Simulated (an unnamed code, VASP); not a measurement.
# Cross-check of ZnO (zincite) between VASP and the unnamed code

Wanted: the spread between two codes on one cell, functional and k mesh.

Calculated with the unnamed code; plane waves, with VASP 6.6.1 beside it; relaxation of cell and atoms at PBE and relaxation of cell and atoms at PBEsol with D3(BJ).

**1. The structure**

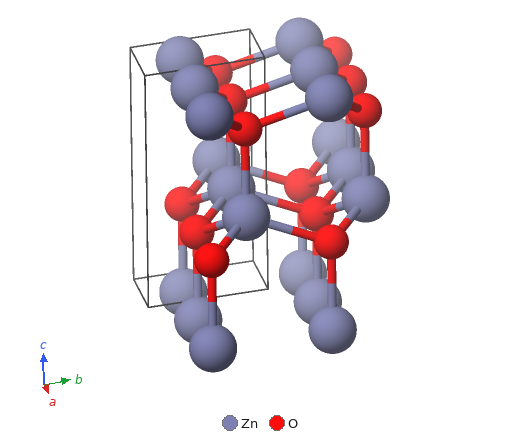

The starting structure, seen slightly off an axis (zinc blue, oxygen red). 3×2×1 cells are drawn. Some periodic images of atoms are drawn too.

Structure file:

```xyz
4
Lattice="3.2815 0.0000 0.0000 -1.6407 2.8418 0.0000 0.0000 0.0000 5.2573" Properties=species:S:1:pos:R:3 pbc="T T T"
Zn    1.6407    0.9473    0.0000
Zn    0.0000    1.8946    2.6286
O     0.0000    1.8946    4.6212
O     1.6407    0.9473    1.9926
```

**2. VASP: relaxation of cell and atoms, PBE**

The relaxed volume is the usual yardstick between codes: its relative difference is about their pressure difference at one cell divided by the bulk modulus.

Lines of VASP's logs that name or quote its potential files are left out.

The input, INCAR:

```
SYSTEM = ZnO
PREC = Accurate
ENCUT = 520
EDIFF = 1E-06
NELM = 100
ISMEAR = 0
SIGMA = 0.03
LREAL = .FALSE.
ALGO = Normal
GGA = PE
NBANDS = 24
LORBIT = 11
LWAVE = .FALSE.
LCHARG = .FALSE.
KPAR = 8
IBRION = 2
NSW = 50
ISIF = 3
EDIFFG = -0.006
```

The input, POSCAR:

```
ZnO
1.0
    3.2814814587      0.0000000000      0.0000000000
   -1.6407407294      2.8418463053      0.0000000000
    0.0000000000      0.0000000000      5.2572540255
Zn O
2 2
Direct
    0.6666666667      0.3333333333      0.0000000000
    0.3333333333      0.6666666667      0.5000000000
    0.3333333333      0.6666666667      0.8790100000
    0.6666666667      0.3333333333      0.3790100000
```

The input, KPOINTS:

```
Automatic mesh
0
Gamma
8 8 4
0 0 0
```

The projector-augmented-wave data sets are Zn and O (PBE family, release 64).

Command:

```console
mpirun -np 8 vasp_std
```

Numbers of over 12 decimals in the logs are rounded to 6 here.

The program printed:

```text
[banner, memory and clock lines left out]
running    8 mpi-ranks, on    1 nodes
 distrk:  each k-point on    1 cores,    8 groups
 distr:  one band on    1 cores,    1 groups

 POSCAR found type information on POSCAR ZnO
 POSCAR found :  2 types and       4 ions
|                                                                             |
|           W    W    AA    RRRRR   N    N  II  N    N   GGGG   !!!           |
|           W    W   A  A   R    R  NN   N  II  NN   N  G    G  !!!           |
|           W    W  A    A  R    R  N N  N  II  N N  N  G       !!!           |
|           W WW W  AAAAAA  RRRRR   N  N N  II  N  N N  G  GGG   !            |
|           WW  WW  A    A  R   R   N   NN  II  N   NN  G    G                |
|           W    W  A    A  R    R  N    N  II  N    N   GGGG   !!!           |
|                                                                             |
|     For optimal performance we recommend to set                             |
|       NCORE = 2 up to number-of-cores-per-socket                            |
|     NCORE specifies how many cores store one orbital (NPAR=cpu/NCORE).      |
|     This setting can greatly improve the performance of VASP for DFT.       |
|     The default, NCORE=1 might be grossly inefficient on modern             |
|     multi-core architectures or massively parallel machines. Do your        |
|     Unfortunately you need to use the default for GW and RPA                |
|     calculations (for HF NCORE is supported but not extensively tested      |
|     yet).                                                                   |
|                                                                             |

 LDA part: xc-table for (Slater+PW92), standard interpolation
 POSCAR, INCAR and KPOINTS ok, starting setup
 FFT: planning ... GRIDC
 FFT: planning ... GRID_SOFT
 FFT: planning ... GRID
 WAVECAR not read
 entering main loop
       N       E                     dE             d eps       ncg     rms          rms(c)
DAV:   1     0.278517389114E+03    0.27852E+03   -0.18397E+04  1456   0.217E+03
DAV:   2     0.549941721905E+01   -0.27302E+03   -0.25914E+03  1592   0.418E+02
DAV:   3    -0.207011500596E+02   -0.26201E+02   -0.26018E+02  1664   0.136E+02
DAV:   4    -0.210977920605E+02   -0.39664E+00   -0.39643E+00  1616   0.180E+01
DAV:   5    -0.211003015762E+02   -0.25095E-02   -0.25095E-02  1680   0.133E+00    0.142E+01
DAV:   6    -0.177137202032E+02    0.33866E+01   -0.91880E+00  2488   0.676E+01    0.861E+00
DAV:   7    -0.178878189070E+02   -0.17410E+00   -0.27142E+00  1544   0.183E+01    0.513E+00
DAV:   8    -0.179015654783E+02   -0.13747E-01   -0.62176E-01  2032   0.778E+00    0.166E+00
DAV:   9    -0.178498002857E+02    0.51765E-01   -0.12776E-01  2168   0.681E+00    0.313E-01
DAV:  10    -0.178526419632E+02   -0.28417E-02   -0.42453E-02  1456   0.147E+00    0.138E-01
DAV:  11    -0.178526688024E+02   -0.26839E-04   -0.73941E-04  1592   0.263E-01    0.331E-02
DAV:  12    -0.178527027743E+02   -0.33972E-04   -0.82477E-05  1768   0.241E-01    0.224E-02
DAV:  13    -0.178527123644E+02   -0.95901E-05   -0.22968E-05  1768   0.106E-01    0.222E-02
DAV:  14    -0.178527052834E+02    0.70810E-05   -0.17056E-05  1904   0.460E-02    0.344E-03
DAV:  15    -0.178527051987E+02    0.84678E-07   -0.43145E-06  1504   0.177E-02
   1 F= -.17852705E+02 E0= -.17852705E+02  d E =-.178527E+02
[... from here on, the cycles between the ionic steps are left out ...]
   2 F= -.17856298E+02 E0= -.17856298E+02  d E =-.359304E-02
   3 F= -.17857165E+02 E0= -.17857165E+02  d E =-.445946E-02
   4 F= -.17857161E+02 E0= -.17857161E+02  d E =-.445626E-02
   5 F= -.17857233E+02 E0= -.17857233E+02  d E =-.711157E-04
   6 F= -.17857234E+02 E0= -.17857234E+02  d E =-.729515E-04
   7 F= -.17857264E+02 E0= -.17857264E+02  d E =-.293205E-04
   8 F= -.17857287E+02 E0= -.17857287E+02  d E =-.525479E-04
   9 F= -.17857290E+02 E0= -.17857290E+02  d E =-.560028E-04
 curvature:  -1.68 expect dE=-0.381E-04 dE for cont linesearch -0.163E-06
 trial: gam= 0.83179 g(F)=  0.239E-05 g(S)=  0.203E-04 ort =-0.194E-05 (trialstep = 0.120E+01)
 search vector abs. value=  0.463E-04
 bond charge predicted
       N       E                     dE             d eps       ncg     rms          rms(c)
DAV:   1    -0.178574978228E+02   -0.20747E-03   -0.14013E-02  1656   0.127E+00    0.113E-01
DAV:   2    -0.178573278095E+02    0.17001E-03   -0.10398E-03  1832   0.543E-01    0.439E-02
DAV:   3    -0.178573057439E+02    0.22066E-04   -0.20128E-05  2032   0.954E-02    0.251E-02
DAV:   4    -0.178572972737E+02    0.84702E-05   -0.13387E-05  1880   0.418E-02    0.334E-03
DAV:   5    -0.178572973243E+02   -0.50561E-07   -0.21167E-06   968   0.144E-02
  10 F= -.17857297E+02 E0= -.17857297E+02  d E =-.690913E-05
 trial-energy change:   -0.000007  1 .order   -0.000012   -0.000025    0.000002
 step:   0.8548(harm=  1.1064)  dis= 0.00051  next Energy=   -17.857298 (dE=-0.733E-05)
 reached required accuracy - stopping structural energy minimisation
```

Parts of OUTCAR (step 2):

```text
ion  position               nearest neighbor table
   1  0.667  0.333  0.000-   4 1.99   3 2.00   3 2.00   3 2.00
   2  0.333  0.667  0.500-   3 1.99   4 2.00   4 2.00   4 2.00
   3  0.333  0.667  0.879-   2 1.99   1 2.00   1 2.00   1 2.00
   4  0.667  0.333  0.379-   1 1.99   2 2.00   2 2.00   2 2.00

  LATTYP: Found a hexagonal cell.
 ALAT       =     3.2814814587
 C/A-ratio  =     1.6020977390

 Subroutine GETGRP returns: Found 12 space group operations
 (whereof  6 operations were pure point group operations)

The static configuration has the point symmetry C_3v.
 The point group associated with its full space group is C_6v.

 Found     30 irreducible k-points:

   k-points           NKPTS =     30   k-points in BZ     NKDIM =     30   number of bands    NBANDS=     24

   dimension x,y,z NGX =    24 NGY =   24 NGZ =   40
   dimension x,y,z NGXF=    48 NGYF=   48 NGZF=   80

   ENCUT  =  520.0 eV  38.22 Ry    6.18 a.u.   6.10  6.10  9.78*2*pi/ulx,y,z

   NELECT =      36.0000    total number of electrons

 k-points in reciprocal lattice and weights: Automatic mesh
   0.00000000  0.00000000  0.00000000       0.004
   0.12500000  0.00000000  0.00000000       0.023
   0.25000000  0.00000000  0.00000000       0.023
   0.37500000  0.00000000  0.00000000       0.023
   0.50000000  0.00000000  0.00000000       0.012
   0.12500000  0.12500000  0.00000000       0.023
   0.25000000  0.12500000  0.00000000       0.047
   0.37500000  0.12500000  0.00000000       0.047
   0.25000000  0.25000000  0.00000000       0.023
[...]
0.25000000  0.25000000  0.50000000       0.023
   0.37500000  0.25000000  0.50000000       0.023

 average (electrostatic) potential at core
       1 -36.1238       2 -36.1238       3 -73.3791       4 -73.3791

 E-fermi :   1.0057

 k-point     1 :       0.0000    0.0000    0.0000
  band No.  band energies     occupation
    ...
     14       0.0909      2.00000
     15       0.0909      2.00000
     16       0.7604      2.00000
     17       0.8363      2.00000
     18       0.8363      2.00000
     19       1.5514      0.00000
     20       5.9019      0.00000
     21       8.8808      0.00000
     22      13.5270      0.00000
     23      13.5270      0.00000
    ...

 k-point     2 :       0.1250    0.0000    0.0000
  band No.  band energies     occupation
    ...
     14      -0.4480      2.00000
     15      -0.1027      2.00000
     16       0.0288      2.00000
     17       0.6624      2.00000
     18       0.7323      2.00000
     19       2.5630      0.00000
     20       6.5027      0.00000
     21       8.8861      0.00000
     22      12.1622      0.00000
     23      13.6592      0.00000
    ...

 k-point     3 :       0.2500    0.0000    0.0000
  band No.  band energies     occupation
    ...
     14      -1.5683      2.00000
     15      -0.8575      2.00000
     16      -0.5702      2.00000
     17       0.3600      2.00000
     18       0.4659      2.00000
     19       3.9930      0.00000
     20       7.6530      0.00000
     21       8.8696      0.00000
     22      10.3358      0.00000
     23      12.1840      0.00000
    ...

  Total       -0.0036769     -0.0036769     -0.0071669      0.0000000      0.0000000      0.0000000
  in kB       -0.1186482     -0.1186482     -0.2312644      0.0000000      0.0000000      0.0000000
  external PRESSURE =      -0.1561869 kB  Pullay stress =       0.0000000 kB

  energy-cutoff  :      520.00
  volume of cell :       49.65
      direct lattice vectors                 reciprocal lattice vectors
     3.286917053 -0.000000000 -0.000000000     0.304236457  0.175651001  0.000000000
    -1.643458526  2.846553668  0.000000000     0.000000000  0.351302001  0.000000000
     0.000000000 -0.000000000  5.306702196     0.000000000 -0.000000000  0.188440949

 POSITION                                       TOTAL-FORCE (eV/Angst)
 -----------------------------------------------------------------------------------
      1.64346      0.94885      0.00019        -0.000000      0.000000     -0.001573
     -0.00000      1.89770      2.65354         0.000000     -0.000000     -0.001573
     -0.00000      1.89770      4.66446         0.000000     -0.000000      0.001573
      1.64346      0.94885      2.01110         0.000000      0.000000      0.001573
 -----------------------------------------------------------------------------------
    total drift:                               -0.000001     -0.000001     -0.000972

  FREE ENERGIE OF THE ION-ELECTRON SYSTEM (eV)
  ---------------------------------------------------
  free  energy   TOTEN  =       -17.8572973243 eV

  energy  without entropy=      -17.8572973243  energy(sigma->0) =      -17.85729732

 reached required accuracy - stopping structural energy minimisation

 total charge
# of ion       s       p       d       tot
------------------------------------------
    1        0.446   0.452   9.890  10.789
    2        0.446   0.452   9.890  10.789
    3        1.551   3.436   0.000   4.986
    4        1.551   3.436   0.000   4.986
--------------------------------------------------
tot          3.994   7.776  19.780  31.550

[... 3 further parts left out ...]
```

CONTCAR:

```
ZnO
   1.00000000000000
     3.2869170527596054   -0.0000000000000949   -0.0000000000000000
    -1.6434585264299677    2.8465536678404151    0.0000000000000000
     0.0000000000000000   -0.0000000000000000    5.3067021962317078
  Zn              O
     2     2
Direct
     0.6666666667000030    0.3333333332999970    0.0000355380851473
     0.3333333332999970    0.6666666667000030    0.5000355380851471
     0.3333333332999970    0.6666666667000030    0.8789744619148537
     0.6666666667000030    0.3333333332999970    0.3789744619148539
```

**3. The unnamed code: relaxation of cell and atoms, PBE**

The unnamed code runs on its default PAW (the set named soft_2) files.

The same cell, functional, mesh and smearing now go to the unnamed code, which takes its cutoff from its data sets.

The input, input.yaml:

```yaml
crystal:
  lattice:
    - [3.2814814587, 0.0, 0.0]
    - [-1.6407407294, 2.8418463053, 0.0]
    - [0.0, 0.0, 5.2572540255]
  atoms:
    - { symbol: Zn, position: [0.6666666667, 0.3333333333, 0.0] }
    - { symbol: Zn, position: [0.3333333333, 0.6666666667, 0.5] }
    - { symbol: O, position: [0.3333333333, 0.6666666667, 0.87901] }
    - { symbol: O, position: [0.6666666667, 0.3333333333, 0.37901] }
hamiltonian:
  xc: pbe
  pseudopotentials: { kind: paw }
kpoints:
  mp_grid: { grid: [8, 8, 4] }
scf:
  occupations: { method: gaussian, width: 0.03 }
relax:
  f_tol: 0.01
  max_steps: 60
  cell: { stress_tol: 0.05 }
output:
  forces: true
  stress: true
```

Command:

```console
dft run input.yaml --threads 4 --pin off --max-ram 9216MiB --backend cpu --events-out ev --progress --plain --runs-dir out
```

The program printed:

```text
Engine: dft, aarch64-unknown-linux-gnu
Pseudopotentials: kind: paw
Pseudopotential: Zn, paw, valence charge 12, recommended cutoff 420 eV (normal), Zn.paw
Pseudopotential: O, paw, valence charge 6, recommended cutoff 420 eV (normal), O.paw
Functional definition: PBE
  parameter kappa = 0.804
  parameter beta = 0.066725
  exchange = pbe_x(kappa = kappa, mu = beta*pi^2/3)
  correlation = pbe_c(beta = beta)
Crystal: 4 atoms, lattice volume = 49.026 Å³
Basis set: ecut = 420 eV, 977 PW (Γ), exchange–correlation on 48×48×72 points (8 copies of the dense FFT grid, shifted against one another)
Bands: 22, of which v1, the nominal top of the filled ones, is band 18 counted from 1 (17 counted from 0)
Symmetry: 12 space group operations
Space group: P63mc (ITA 186), of the structure as read, at distance tolerance 3.7e-5 Å
k-points: 30 of 256 (time reversal used)
Non-local potential: Zn, projectors of the file, l = 0: 2, l = 1: 2, l = 2: 3, l = 3: 1
Non-local potential: O, projectors of the file, l = 0: 2, l = 1: 2, l = 2: 1
PAW form: soft (Blöchl's): semilocal exchange-correlation on the pseudo side does not see the compensation charge
PAW one-centre angular grid: Zn, 590 points (default); XC on 64 Gauss nodes
PAW one-centre angular grid: O, 110 points (default); XC on 64 Gauss nodes
Initial density: superposition of atomic densities (neutral atoms: chi_scale 0, normalization atom), corrected by the library's trained network
Initial wavefunctions: pseudopotential atomic-orbital guess
Functional: x = pbe(κ = 0.804, μ = 0.219515), c = pbe(β = 0.066725)
SCF iter   1: F=—  HF=-7773.688993 eV  |F-HF|=—  |Δ(HF+E_count)|=         —  Δρ=6.22e-4  dr2=5.94e-5  ethr=1.77e-3  ⟨swp⟩=6.0  Hψ=2925  notcnv=0
preconditioner: auto → Resta (q_TF=auto, 2.591 Å⁻¹)  ε∞=7.5  [insulator: Δε(μ)=0.762 eV  Ē_g=12.491 eV  σ=0.030 eV  W_gap=1.00  n_scr=22 (ndim 8)  ℏωp=31.8 eV  f_vac=0.042  D(μ)=0.00/eV (n_scr^D=0)  ε∞_Penn≈7.5]
SCF iter   2: F=—  HF=-7773.690397 eV  |F-HF|=—  |Δ(HF+E_count)|=   1.40e-3  Δρ=4.16e-4  dr2=2.85e-5  ethr=1.65e-7  ⟨swp⟩=3.0  Hψ=1794  notcnv=0
SCF iter   3: F=—  HF=-7773.690462 eV  |F-HF|=—  |Δ(HF+E_count)|=   6.50e-5  Δρ=2.46e-4  dr2=1.26e-5  ethr=7.91e-8  ⟨swp⟩=2.0  Hψ=1140  notcnv=0
SCF iter   4: F=—  HF=-7773.690512 eV  |F-HF|=—  |Δ(HF+E_count)|=   4.97e-5  Δρ=6.37e-5  dr2=1.20e-6  ethr=3.51e-8  ⟨swp⟩=2.0  Hψ=1142  notcnv=0
SCF iter   5: F=—  HF=-7773.690514 eV  |F-HF|=—  |Δ(HF+E_count)|=   2.46e-6  Δρ=1.92e-5  dr2=1.23e-7  ethr=3.34e-9  ⟨swp⟩=2.0  Hψ=1151  notcnv=0
SCF iter   6: F=-7773.690515 eV  HF=-7773.690515 eV  |F-HF|=6.82e-9  |Δ(HF+E_count)|=   3.81e-7  Δρ=1.45e-5  dr2=8.02e-8  ethr=2.78e-10  ⟨swp⟩=4.2  Hψ=2426  notcnv=0
SCF 1 converged in 6 iterations: F = -7773.690515 eV  dr2 = 8.02e-8
  greatest PAW one-centre occupation: 0.987 electrons in one spin orbital (limit 2), on the Zn atom at site 1 (counted from 0), in its partial waves of l = 2
relax step   1: F+E_penalty+E_count = -7773.69051455 eV  Δ(F+E_penalty+E_count) = +0.000e0 eV  max|allowed force component| = 5.985e-2 eV/Å  Δτ_max = 0.0000 Å  P = +0.743 GPa  Ω = 49.026 Å³  (6 SCF iters, dr2 threshold 1.00e-7 eV, accepted)
[...]
relax step   2: F+E_penalty+E_count = -7773.69112408 eV  Δ(F+E_penalty+E_count) = -6.095e-4 eV  max|allowed force component| = 4.153e-2 eV/Å  Δτ_max = 0.0013 Å  P = +0.328 GPa  Ω = 49.173 Å³  energy of the carried Pulay correction = -6.542e-4 eV  (5 SCF iters, dr2 threshold 4.00e-7 eV, accepted)
[...]
relax step   3: F+E_penalty+E_count = -7773.69104598 eV  Δ(F+E_penalty+E_count) = +7.810e-5 eV  max|allowed force component| = 1.781e-2 eV/Å  Δτ_max = 0.0002 Å  P = +0.012 GPa  Ω = 49.286 Å³  energy of the carried Pulay correction = -1.158e-3 eV  (5 SCF iters, dr2 threshold 4.00e-7 eV, accepted)
[...]
relax step   4: F+E_penalty+E_count = -7773.69109866 eV  Δ(F+E_penalty+E_count) = -5.268e-5 eV  max|allowed force component| = 1.262e-3 eV/Å  Δτ_max = 0.0024 Å  P = +0.004 GPa  Ω = 49.290 Å³  energy of the carried Pulay correction = -1.172e-3 eV  (5 SCF iters, dr2 threshold 1.98e-8 eV, accepted)
[...]
relax step   5: F+E_penalty+E_count = -7773.69237300 eV  Δ(F+E_penalty+E_count) = -1.274e-3 eV  max|allowed force component| = 1.077e-3 eV/Å  Δτ_max = 0.0000 Å  P = +0.042 GPa  Ω = 49.290 Å³  stress off target by 7.96e-2 GPa  SCF on the basis re-selected at this cell (its energy is not comparable with the rows above)  (6 SCF iters)
[...]
relax step   6: F+E_penalty+E_count = -7773.69231291 eV  Δ(F+E_penalty+E_count) = +6.009e-5 eV  max|allowed force component| = 1.226e-5 eV/Å  Δτ_max = 0.0005 Å  P = +0.002 GPa  Ω = 49.305 Å³  energy of the carried Pulay correction = -6.668e-5 eV  (5 SCF iters, dr2 threshold 1.58e-8 eV, accepted)
[...]
relax step   7: F+E_penalty+E_count = -7773.69233918 eV  Δ(F+E_penalty+E_count) = -2.627e-5 eV  max|allowed force component| = 7.886e-6 eV/Å  Δτ_max = 0.0000 Å  P = +0.003 GPa  Ω = 49.305 Å³  stress off target by 8.63e-3 GPa  SCF on the basis re-selected at this cell (its energy is not comparable with the rows above)  (6 SCF iters)
basis re-selected at this cell: Δ(F+E_penalty+E_count) = -2.627e-5 eV, ΔP = +0.002 GPa vs the last step (what re-selecting the basis moved, of the pressure what is left beyond the Pulay correction that the steps carried, after the strain that the cell walked since its last selection, with what the two solves' SCF thresholds leave and, on support functions, any second-order correction that the steps lacked; it is no m [...]
SCF converged after 6 iterations
Free energy (F): -7773.692339 eV
Harris-Foulkes:  -7773.692339 eV  (|F-HF|=4.09e-11)
Internal energy: -7773.692339 eV  (E = F + TS)
E sigma→0 (E₀):  -7773.692339 eV
Fermi energy:    7.080817 eV
--- Per-component energies (eV) ---
  E_band       = 50.907112
  E_kinetic    = 610.043208
  E_local      = -4056.127999  (includes V_loc(G=0)·N_el)
  E_nonlocal   = 1335.262795
  E_hartree    = 1665.328294
  E_xc         = -419.298467
  E_vxc        = -288.959930  (∫ρ·V_xc dr)
  E_paw        = -3980.694089  (= ΣΔE_a)
  E_vpaw       = -879.971994  (= ΣTr[D̂ρ^β])
  E_aug_tail   = 0.004161  (compensation charges beyond the density's cutoff)
  E_ewald      = -2928.210241
  E_smearing   = -0.000000  (= −TS)
  E_closure    = 0.000000  (closes the sum)
  Σ components = -7773.692339   (vs F -7773.692339, Δ=0.00e0)
--- Forces (eV/Å), atoms counted from 1 ---
  atom   1  Zn     0.00000000    -0.00000000     0.00000791
  atom   2  Zn     0.00000000     0.00000000     0.00000791
  atom   3  O     -0.00000000    -0.00000000    -0.00000786
  atom   4  O      0.00000000     0.00000000    -0.00000786
  max |Σ_I F_I| component: 1.06e-7 eV/Å
--- Stress (GPa, compression-positive) ---
        0.000904       0.000000      -0.000000
        0.000000       0.000904      -0.000000
       -0.000000      -0.000000       0.008626
  P = ⅓ Tr σ = 0.0035 GPa (0.035 kbar)
--- Relaxed structure (5 steps of the walk, 5 accepted, 2 SCFs on fresh bases) ---
  F+E_penalty+E_count = -7773.69233918 eV   max|allowed force component| = 7.886e-6 eV/Å   (the final SCF, on the basis selected at the relaxed cell)
  cell:  # Å, volume = 49.3046 Å³
    - [3.279642, 2.885133466437747e-11, -2.7142536679617562e-18]
    - [-1.639821, 2.840253, 1.3787047196339955e-18]
    - [-4.348499664456022e-18, 0, 5.293029]
  atoms:
    - { symbol: Zn, position: [0.666667, 0.333333, -5.998774042560523e-5] }
    - { symbol: Zn, position: [0.333333, 0.666667, 0.499940] }
    - { symbol: O, position: [0.333333, 0.666667, 0.879070] }
    - { symbol: O, position: [0.666667, 0.333333, 0.379070] }
```

Run time: 7.1 s. Hardware: 4 threads of Arm Neoverse V1, shared host; peak memory 0.3 GiB.

**4. Side by side**

Known differences besides the PAW data sets themselves: both relaxations stop at a tolerance, which leaves soft axes loose, and VASP keeps its plane-wave basis; the cutoff is 420 eV in the unnamed code and 520 eV in VASP; VASP leaves aspherical gradient terms in its spheres out (LASPH is not set), the unnamed code keeps them; the unnamed code adds a Pulay correction to the stress that steers its cell, VASP none. Total energies have different zeros and are not compared.

Compared:

```
                                         quantity  unnamed  VASP  difference
                                      volume (Å³)   49.30  49.65     -0.70 %
edge a after relaxation, in the typed setting (Å)   3.280  3.287     -0.22 %
edge c after relaxation, in the typed setting (Å)   5.293  5.307     -0.26 %
```

The walks stopped with 0.00 GPa left in the unnamed code and -0.02 GPa in VASP; each walk ends within a tolerance, so the volume difference is uncertain by about these residues over the bulk modulus, most in soft cells.

[end of part 1 of 2]

[Lines on the potential files, build, host, timing and source positions are cut from VASP's logs without a mark.]

[Logs are printed without paths, hosts, clocks, repeated set-up lines and the standing remarks that a program may print on its own settings, such as how far it seeks lower states.]

[Hosts, paths, dates, database ids (printed as entryN), source tags and the programs' standing remarks are cut or masked in the printed files.]
